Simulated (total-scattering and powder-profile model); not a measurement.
# G(r) of EuCu₂Ge₂ with X-rays and with neutrons

EuCu₂Ge₂ (space group I4/mmm, No. 139), a = 4.167 Å and c = 10.176 Å (computed by DFT). Both functions were computed from this structure, cut at Q = 25 Å⁻¹.

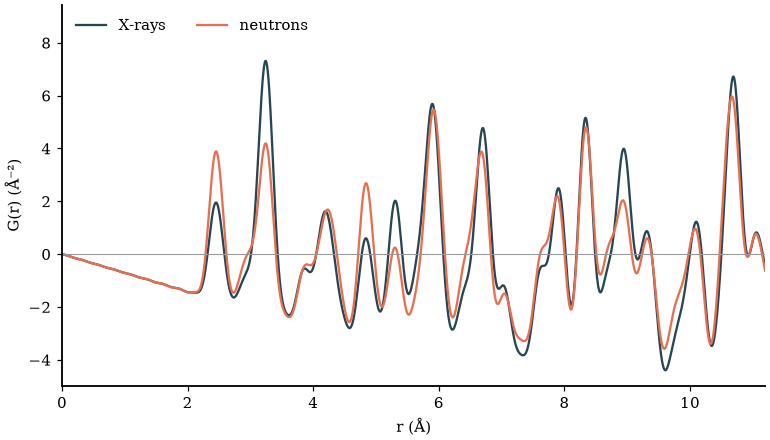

Every pair of atoms contributes at the same distance to both curves, but not with the same weight, since it counts by the product of what both atoms scatter. Eu–Eu pairs, nearest at 4.17 Å, have a weight of 2.90 with X-rays and 0.86 with neutrons (1 would be a pair of average scatterers). X-rays weigh atoms by their electrons (Eu 63, Ge 32 and Cu 29), neutrons by nuclear scattering lengths (Eu 7.2 fm, Ge 8.2 fm and Cu 7.7 fm). The structure is taken as given: this run doesn't tell whether it is the form that the compound takes at room conditions.
